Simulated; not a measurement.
# BeS: electron bands under strain

BeS, cubic, space group F4̄3m (No. 216), with a = 4.850 Å. Calculated with the PBEsol functional (a plane-wave cutoff of 420 eV and 10 × 10 × 10 k-points). Changes of the cell edges count from the unstrained cell. Each panel has its zero at its own valence-band top.

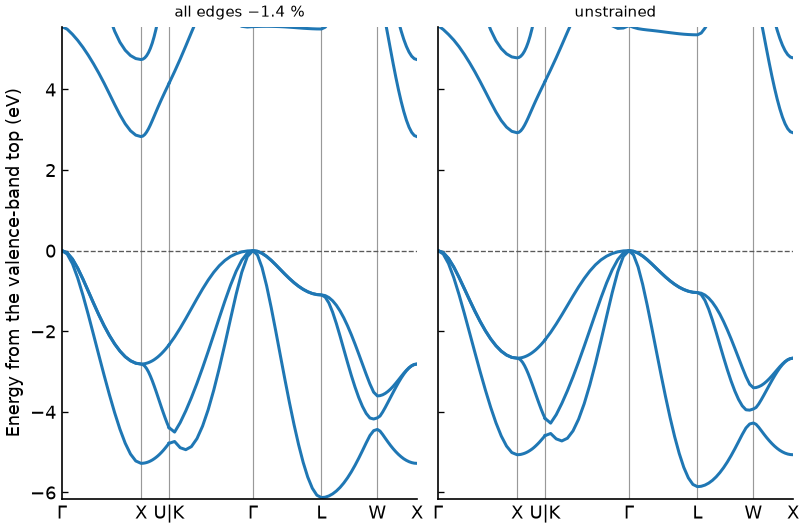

| cell | gap on the path (eV) | smallest vertical gap (eV) | valence top | conduction bottom |
| --- | --- | --- | --- | --- |
| all edges −1.4 % | 2.83 | 5.55 | Γ | X |
| unstrained | 2.92 | 5.53 | Γ | X |

The gap on this path is largest in the unstrained cell, 2.92 eV, and smallest at all edges −1.4 %, 2.83 eV. PBEsol as a rule gives too small a gap, so the measured one is probably larger.

Run times and hardware (SCF, bands and DOS, PBEsol, BeS, 2 atoms, k-mesh 10×10×10, cutoff 420 eV, dense mesh 18×18×18): 2 runs, 1.6 s each, on 4 threads of AMD EPYC 7B13 (Zen 3), shared host.
